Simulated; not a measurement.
**Cs$_{2}$Cd: single-point calculation**

Cs$_{2}$Cd (P6/mmm, 6 atoms in the cell), computed with DFT PBE, scalar-relativistic, plane waves, PAW, no spin polarisation.

The structure was made by a generator, so it may or may not be a known phase. Figures and captions count atoms from 1; the log counts them from 0 in places.

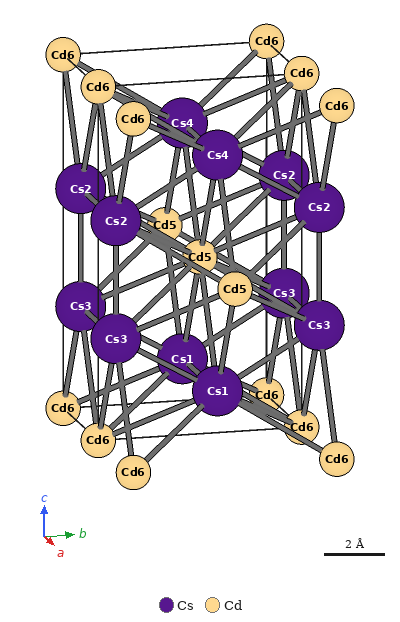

The input geometry (ball-and-stick view of the cell of the calculation, repeated 2 × 1 × 1, seen slightly off an axis; atoms are numbered from 1 in the order of the input). An atom can appear more than once, as a periodic image.

Input:
```yaml
crystal:
  lattice:
    - [0.0, 0.0, 4.5522666067]
    - [7.0535316866, 0.0, 0.0]
    - [0.0, 12.2170752539, 0.0]
  atoms:
    - { symbol: Cs, position: [0.5, 0.5, 0.1666666667] }
    - { symbol: Cs, position: [0.5, 0.0, 0.6666666667] }
    - { symbol: Cs, position: [0.5, 0.0, 0.3333333333] }
    - { symbol: Cs, position: [0.5, 0.5, 0.8333333333] }
    - { symbol: Cd, position: [1.0, 0.5, 0.5] }
    - { symbol: Cd, position: [0.0, 0.0, 0.0] }
basis:
  ecutwfc: 420
kpoints:
  mp_grid: { grid: [6, 4, 2] }
hamiltonian:
  xc: pbe
scf:
  occupations: { method: gaussian, width: 0.2 }
  lower_state_search: "off"
output:
  forces: true
  stress: true
  eigenvalues: true
```

Hardware: 1 thread of AMD EPYC (Zen 4), 16 GiB of memory available, shared host.

Launched with:
```bash
dft run input.yaml --threads 1 --pin off --max-ram 2560MiB --backend cpu --events-out ev --progress --plain --runs-dir out
```

What the program printed:
```
Engine: dft, x86_64-unknown-linux-gnu
Pseudopotentials: kind: paw
Pseudopotential: Cs, paw, valence charge 9, recommended cutoff 420 eV (normal), Cs.paw
Pseudopotential: Cd, paw, valence charge 20, recommended cutoff 420 eV (normal), Cd.paw
Functional definition: PBE
  parameter kappa = 0.804
  parameter beta = 0.06672455060314922
  exchange = pbe_x(kappa = kappa, mu = beta*pi^2/3)
  correlation = pbe_c(beta = beta)
Crystal: 6 atoms, lattice volume = 392.285 Å³
Basis set: ecut = 420 eV, 7677 PW (Γ), exchange–correlation on 64×96×180 points (8 copies of the dense FFT grid, shifted against one another)
Bands: 46, of which v1, the nominal top of the filled ones, is band 38 counted from 1 (37 counted from 0)
Symmetry: 16 space group operations
Space group: P6/mmm (ITA 191), of the structure as read, at distance tolerance 7.3e-5 Å
k-points: 24 of 48
Non-local potential: Cs, projectors of the file, l = 0: 3, l = 1: 2, l = 2: 2, l = 3: 2
Non-local potential: Cd, projectors of the file, l = 0: 3, l = 1: 2, l = 2: 2, l = 3: 1
PAW form: soft (Blöchl's): semilocal exchange-correlation on the pseudo side does not see the compensation charge
PAW one-centre angular grid: Cs, 194 points (default); XC on 64 Gauss nodes
PAW one-centre angular grid: Cd, 590 points (default); XC on 64 Gauss nodes
Initial density: superposition of atomic densities (neutral atoms: chi_scale 0, normalization atom), corrected by the library's trained network
Initial wavefunctions: pseudopotential atomic-orbital guess
Functional: x = pbe(κ = 0.804, μ = 0.2195149727645171), c = pbe(β = 0.06672455060314922)
SCF iter   1: F=—  HF=-39191.148321 eV  |F-HF|=—  |Δ(HF+E_count)|=         —  Δρ=1.59e-3  dr2=4.80e-2  ethr=1.77e-3  ⟨swp⟩=9.6  Hψ=4666  notcnv=0
preconditioner: auto → Kerker (q_TF=auto, 2.075 Å⁻¹)  [metal: Δε(μ)=0.014 eV  Ē_g=9.652 eV  σ=0.200 eV  W_gap=0.04  n_scr=66 (ndim 8)  ℏωp=13.5 eV  f_vac=0.000  D(μ)=7.26/eV (n_scr^D=44)]
SCF iter   2: F=—  HF=-39191.147292 eV  |F-HF|=—  |Δ(HF+E_count)|=   1.03e-3  Δρ=1.09e-3  dr2=2.58e-2  ethr=6.31e-5  ⟨swp⟩=1.9  Hψ=1331  notcnv=0
SCF iter   3: F=—  HF=-39191.142182 eV  |F-HF|=—  |Δ(HF+E_count)|=   5.11e-3  Δρ=3.20e-4  dr2=2.31e-3  ethr=3.39e-5  ⟨swp⟩=2.0  Hψ=1204  notcnv=0
SCF iter   4: F=—  HF=-39191.141836 eV  |F-HF|=—  |Δ(HF+E_count)|=   3.46e-4  Δρ=1.53e-4  dr2=1.78e-4  ethr=3.04e-6  ⟨swp⟩=2.4  Hψ=1623  notcnv=0
SCF iter   5: F=—  HF=-39191.141855 eV  |F-HF|=—  |Δ(HF+E_count)|=   1.94e-5  Δρ=6.93e-5  dr2=2.07e-5  ethr=2.34e-7  ⟨swp⟩=2.1  Hψ=1808  notcnv=0
SCF iter   6: F=—  HF=-39191.142113 eV  |F-HF|=—  |Δ(HF+E_count)|=   2.58e-4  Δρ=1.59e-5  dr2=1.95e-6  ethr=2.72e-8  ⟨swp⟩=2.0  Hψ=1984  notcnv=0
SCF iter   7: F=—  HF=-39191.142115 eV  |F-HF|=—  |Δ(HF+E_count)|=   1.57e-6  Δρ=5.42e-6  dr2=2.11e-7  ethr=2.56e-9  ⟨swp⟩=3.0  Hψ=1799  notcnv=0
SCF iter   8: F=-39191.142115 eV  HF=-39191.142115 eV  |F-HF|=6.18e-9  |Δ(HF+E_count)|=   2.28e-7  Δρ=1.30e-6  dr2=1.33e-8  ethr=1.32e-10  ⟨swp⟩=10.9  Hψ=4894  notcnv=0
SCF 1 converged in 8 iterations: F = -39191.142115 eV  dr2 = 1.33e-8
  greatest PAW one-centre occupation: 1.000 electrons in one spin orbital (limit 2), on the Cd atom at site 5 (counted from 0), in its partial waves of l = 0
```

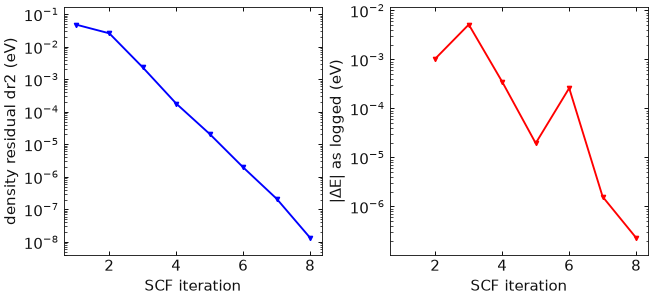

Convergence of the self-consistent field: density residual dr2 and size of the energy change against the SCF iteration. The residual falls at every step.

```
SCF converged after 8 iterations
Free energy (F): -39191.142115 eV
Harris-Foulkes:  -39191.142115 eV  (|F-HF|=6.18e-9)
Internal energy: -39190.991961 eV  (E = F + TS)
E sigma→0 (E₀):  -39191.067038 eV
Entropy (-TS):   -0.150154 eV (-25.026 meV/atom)
Fermi energy:    4.651191 eV
--- Per-component energies (eV) ---
  E_band       = -1459.812556
  E_kinetic    = 1574.777720
  E_local      = -11072.058714  (includes V_loc(G=0)·N_el)
  E_nonlocal   = 184.864634
  E_hartree    = 4978.729818
  E_xc         = -1045.323968
  E_vxc        = -941.611002  (∫ρ·V_xc dr)
  E_paw        = -28432.700697  (= ΣΔE_a)
  E_vpaw       = -1163.243237  (= ΣTr[D̂ρ^β])
  E_aug_tail   = 0.000021  (compensation charges beyond the density's cutoff)
  E_ewald      = -5379.280775
  E_smearing   = -0.150154  (= −TS)
  E_closure    = 0.000000  (closes the sum)
  Σ components = -39191.142115   (vs F -39191.142115, Δ=0.00e0)
--- Forces (eV/Å), atoms counted from 1 ---
  atom   1  Cs     0.00000000     0.00198564    -0.00000000
  atom   2  Cs     0.00000000     0.00198564     0.00000000
  atom   3  Cs    -0.00000000    -0.00198564    -0.00000000
  atom   4  Cs    -0.00000000    -0.00198564    -0.00000000
  atom   5  Cd     0.00000000    -0.00000000     0.00000000
  atom   6  Cd     0.00000000    -0.00000000     0.00000000
  max |Σ_I F_I| component: 4.14e-25 eV/Å
--- Stress (GPa, compression-positive) ---
        0.003341      -0.000000      -0.000000
       -0.000000      -0.047455      -0.000000
       -0.000000      -0.000000      -0.014204
  P = ⅓ Tr σ = -0.0194 GPa (-0.194 kbar)
--- Band table (eV; the first three rows and the last of 24) ---
  k-point 0: bands = ["-98.1765", "-98.1765", "-59.2310", "-59.2310", "-59.2305", "-59.2305", "-59.2257", "-59.2257", "-19.2872", "-19.2489", "-19.2100", "-19.1707", "-6.4321", "-6.3790", "-6.3782", "-6.2561", "-5.9412", "-5.9210", "-5.8724", "-5.8218", "-5.8030", "-5.8025", "-5.7713", "-5.7378", "-4.0302", "-4.0296", "-4.0260", "-4.0226", "-4.0217", "-4.0216", "-4.0062", "-4.0058", "-4.0057", "-4.0050", "0.8597", "1.2304", "3.5725", "4.9412", "4.9424", "4.9640", "5.0901", "5.1252", "6.3485", "6.4375", "6.4861", "6.6455"]
  k-point 1: bands = ["-98.1765", "-98.1765", "-59.2310", "-59.2310", "-59.2305", "-59.2305", "-59.2257", "-59.2257", "-19.2726", "-19.2726", "-19.1858", "-19.1858", "-6.4069", "-6.4069", "-6.3250", "-6.3250", "-5.9025", "-5.9025", "-5.8647", "-5.8647", "-5.7907", "-5.7907", "-5.7691", "-5.7691", "-4.0299", "-4.0299", "-4.0235", "-4.0235", "-4.0221", "-4.0221", "-4.0058", "-4.0058", "-4.0056", "-4.0056", "1.0419", "1.0419", "3.9066", "3.9066", "5.0292", "5.0292", "5.6263", "5.6263", "5.9164", "5.9164", "6.7906", "6.7906"]
  k-point 2: bands = ["-98.1765", "-98.1765", "-59.2310", "-59.2310", "-59.2306", "-59.2305", "-59.2257", "-59.2257", "-19.2760", "-19.2375", "-19.2214", "-19.1822", "-6.4609", "-6.4032", "-6.3344", "-6.1540", "-6.0430", "-5.9068", "-5.8577", "-5.8545", "-5.8368", "-5.7862", "-5.7731", "-5.7087", "-4.0300", "-4.0296", "-4.0254", "-4.0244", "-4.0230", "-4.0221", "-4.0062", "-4.0053", "-4.0053", "-4.0053", "1.0030", "1.2450", "3.8317", "4.0199", "4.2560", "4.9788", "5.7947", "5.8184", "6.0824", "6.3788", "6.5251", "6.7961"]
  k-point 23: bands = ["-98.1765", "-98.1765", "-59.2310", "-59.2310", "-59.2305", "-59.2305", "-59.2257", "-59.2257", "-19.2268", "-19.2268", "-19.1886", "-19.1886", "-6.3765", "-6.3765", "-6.2492", "-6.2492", "-6.2004", "-6.2004", "-6.1808", "-6.1808", "-5.9018", "-5.9018", "-5.7027", "-5.7027", "-4.0249", "-4.0249", "-4.0228", "-4.0228", "-4.0221", "-4.0221", "-4.0208", "-4.0208", "-3.9797", "-3.9797", "1.9494", "1.9494", "4.5842", "4.5842", "4.6363", "4.6363", "5.0605", "5.0605", "6.0538", "6.0538", "6.3752", "6.3752"]
```

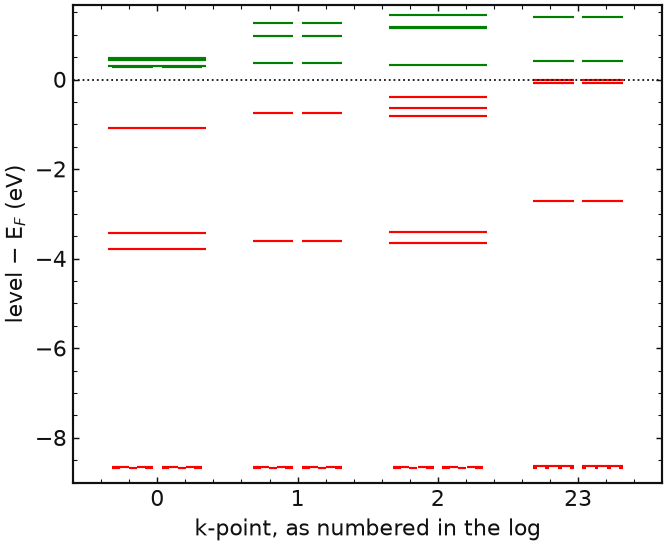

Kohn–Sham levels near the Fermi level (dotted) at the few k-points that the log prints; levels within 0.02 eV of each other stand side by side. The system is metallic on the full mesh.

Key numbers:

```tsv
quantity	value
outcome	converged
space group (tolerance 0.01 Å)	P6/mmm (191)
electrons treated	76
free energy	−39191.1421 eV
Fermi energy	4.651 eV
gap on the k-point mesh	none (metallic)
pressure	−0.02 GPa
largest force (length of the vector)	0.002 eV/Å
wall time	12 s
peak memory	0.76 GiB
```
